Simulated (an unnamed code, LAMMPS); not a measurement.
# Forces and charges in aqueous Rb+ and HSO4-, 5.7 mol of salt per kg of water at 360 K (182 atoms)

Aim: energy, forces, charges and density of states of aqueous Rb+ and HSO4-, 5.7 mol of salt per kg of water at 360 K (182 atoms) at a fixed geometry.

Method: Kohn-Sham DFT, PBEsol, PAW (set soft_2), plane waves, in the unnamed code.

### 1. The starting structure

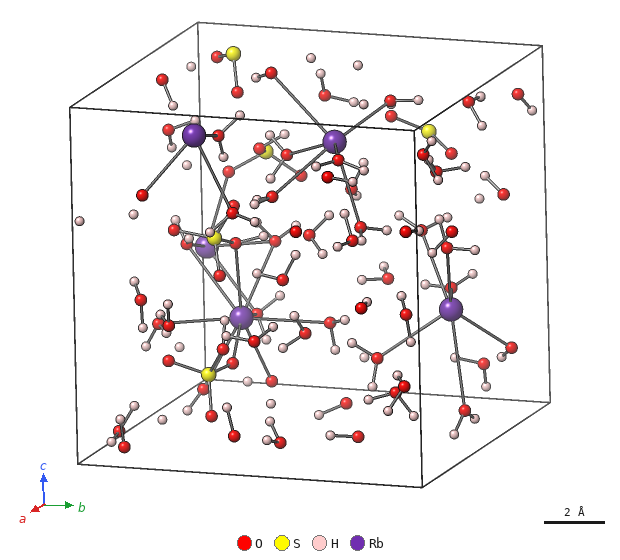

Start, viewed slightly off an axis; oxygen red, sulfur yellow, hydrogen pink, rubidium purple. Bonds to atoms that aren't drawn are left out. Some periodic images of atoms are drawn too.

The cell holds 182 atoms: 69 O, 5 S, 103 H and 5 Rb. Cell: a = 12.355 Å, b = 12.355 Å, c = 12.355 Å, α = 90.0°, β = 90.0°, γ = 90.0°. 49 H2O, 5 Rb+, 5 HSO4- placed at random, at 1.58 g/cm³; overlaps pushed apart, then 10 ps at 420 K with Joung-Cheatham ions (J. Phys. Chem. B 112, 9020 (2008)); MMFF94 bonds, angles, torsions, charges and radii (Halgren, J. Comput. Chem. 17, 490 (1996)) in harmonic and 12-6 forms; SPC/E water (Berendsen, Grigera and Straatsma, J. Phys. Chem. 91, 6269 (1987)). Snapshot after 20 ps at 360 K and fixed volume.

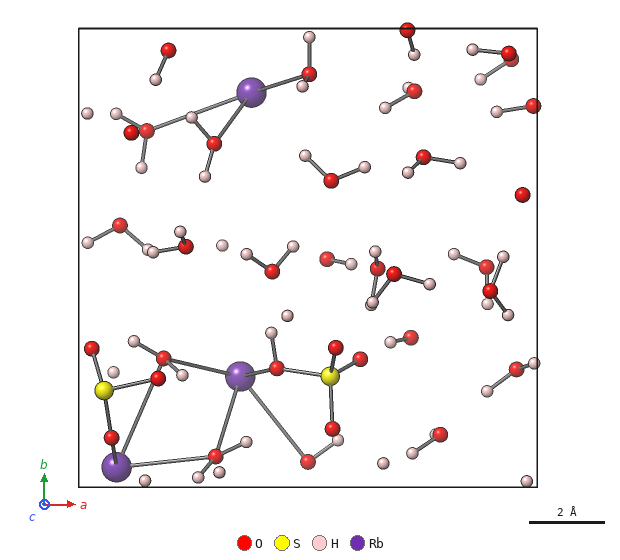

A slice 6 Å thick through the middle of the cell. Bonds to atoms that aren't drawn are left out.

Before any run, some limits are plain. The network of contacts between molecules at the start is that of the classical potential that made the cell, and needn't be the one that DFT or experiment would give. The concentration wasn't checked against solubility and may exceed it. The functional has no dispersion term, which matters for the binding between molecules or layers. The density was typed from a rule of thumb and may lie off the real one at this temperature. Only the Γ point is sampled, in a cell whose shortest periodic width is 12 Å.

### 2. How the cell was made

A classical potential supplies the starting structure, since it reaches far longer times than DFT.

This step: classical MD, Joung-Cheatham ions (J. Phys. Chem. B 112, 9020 (2008)); MMFF94 bonds, angles, torsions, charges and radii (Halgren, J. Comput. Chem. 17, 490 (1996)) in harmonic and 12-6 forms; SPC/E water (Berendsen, Grigera and Straatsma, J. Phys. Chem. 91, 6269 (1987)) (LAMMPS 22 Jul 2025 - Update 4).

in.lmp reads:

```
# aqueous Rb+ and HSO4-, 5.7 mol of salt per kg of water
units real
atom_style full
boundary p p p
bond_style harmonic
angle_style harmonic
dihedral_style opls
improper_style harmonic
special_bonds lj 0 0 0.5 coul 0 0 0.75
read_data data.lmp
neigh_modify delay 0 every 1 check yes one 4000
comm_modify cutoff 12.0
timestep 0.5
thermo_style custom step time temp pe press density
thermo_modify norm yes
# push overlapping molecules apart
pair_style soft 2.6
pair_coeff * * 0.0
variable a equal ramp(1,60)
fix ad all adapt 1 pair soft a * * v_a
velocity all create 420 614441 mom yes dist gaussian
fix lim all nve/limit 0.03
fix lan all langevin 420 420 50 614442 zero yes
thermo 1000
run 3000 post no
unfix ad
pair_style lj/cut/coul/long 9.0
pair_modify mix arithmetic tail yes
pair_coeff 1 1 0.0763 3.0430   # O
pair_coeff 2 2 0.2681 3.4180   # S
pair_coeff 3 3 0.0763 3.0960   # O
pair_coeff 4 4 0.0100 1.2000   # H
pair_coeff 5 5 0.1553 3.1660   # O
pair_coeff 6 6 0.0000 1.0000   # H
# [... 20 lines left out ...]
compute msd all msd com yes
thermo 5000
fix md all nvt temp 360 360 100
run 20000 post no
print "== T360: mean square displacement over the hold $(c_msd[4]:%.2f) A^2"
unfix md
uncompute msd
write_dump all custom T360.dump id type xs ys zs modify sort id
```

Run with:

```sh
lmp -in in.lmp -log none -nocite
```

Numbers of over 12 decimals in the logs are rounded to 6 here.

The log of the run:

```text
LAMMPS (22 Jul 2025 - Update 4)
Reading data file ...
  orthogonal box = (0 0 0) to (12.35451 12.35451 12.35451)
  182 atoms
  orthogonal box = (0 0 0) to (12.35451 12.35451 12.35451)
  123 bonds
  84 angles
  15 dihedrals
   Step          Time           Temp          PotEng         Press         Density
         0   0              420            0.61434885     9478.2465      1.5810014
      1000   500            386.71398      1.1499137      29009.866      1.5810014
      2000   1000           400.78582      0.9698788      39956.621      1.5810014
      3000   1500           422.87515      1.125084       45463.507      1.5810014
Loop time of 0.221254 s on 1 MPI rank(s) for 3000 steps with 182 atoms
PPPM initialization ...
WARNING: System is not charge neutral, net charge = -0.0005
  G vector (1/distance) = 0.30425964
  grid = 8 8 8
  estimated relative force accuracy = 7.5542729e-05
   Step          Time           Temp          PotEng         Press         Density
      3000   1500           422.87515     -3.3246933      50385.178      1.5810014
      3100   1550           422.87515     -11.051456     -3935.3705      1.5810014
      3200   1600           422.87515     -11.442207     -1421.6058      1.5810014
      3270   1635           422.87515     -11.496922     -1196.5465      1.5810014
[... 3 lines left out ...]
  Energy initial, next-to-last, final =
     -3.32469334539396  -11.4968839933688   -11.496921943065
  Force two-norm initial, final = 844.73913 8.907433
  Iterations, force evaluations = 270 533
   Step          Time           Temp          PotEng         Press         Density
         0   0              420           -11.496922     -1234.1501      1.5810014
      1000   500            404.37917     -10.160539      1819.6143      1.5810014
      2000   1000           391.21662     -10.306753     -4930.8142      1.5810014
Loop time of 1.40151 s on 1 MPI rank(s) for 2000 steps with 182 atoms
   Step          Time           Temp          PotEng         Press         Density
      2000   1000           536.44097     -10.796571      7499.9997      1.5810014
[... 5 lines left out ...]
Loop time of 7.67363 s on 1 MPI rank(s) for 10000 steps with 182 atoms
   Step          Time           Temp          PotEng         Press         Density
[... 4 lines left out ...]
Loop time of 3.78054 s on 1 MPI rank(s) for 5000 steps with 182 atoms
   Step          Time           Temp          PotEng         Press         Density
[... 2 lines left out ...]
     25000   24000          354.58031     -10.450624     -4744.2848      1.5810014
     30000   29000          328.90661     -10.444357     -5531.0358      1.5810014
     35000   34000          405.4328      -10.561244      7930.1638      1.5810014
     37000   36000          352.66396     -10.448015     -2419.5337      1.5810014
Loop time of 15.1091 s on 1 MPI rank(s) for 20000 steps with 182 atoms
== T360: mean square displacement over the hold 23.51 A^2
```

It took 29 s on 1 thread of Arm Neoverse V1, shared host; peak memory 0.13 GiB.

The input also reads data.lmp (atoms, bonds and types; not printed here).

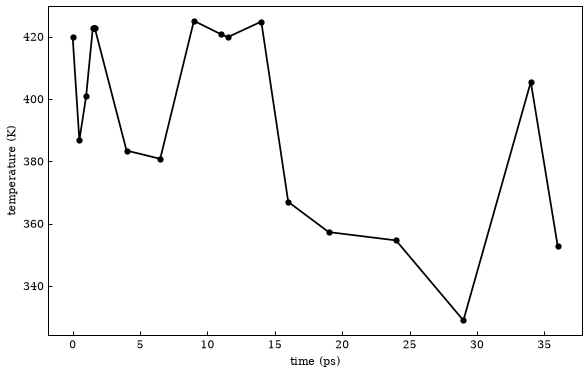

Temperature, plotted against time.

[end of part 1 of 3]

[Logs are printed without paths, hosts, clocks, repeated set-up lines and the standing remarks that a program may print on its own settings, such as how far it seeks lower states.]

[Hosts, paths, dates, database ids (printed as entryN), source tags and the programs' standing remarks are cut or masked in the printed files.]

[The MMFF94 radii named for the starting cell were scaled by 0.96; in molecules described by MMFF94, hydrogen bound to N, O or S took a small fixed 12-6 site in their place.]
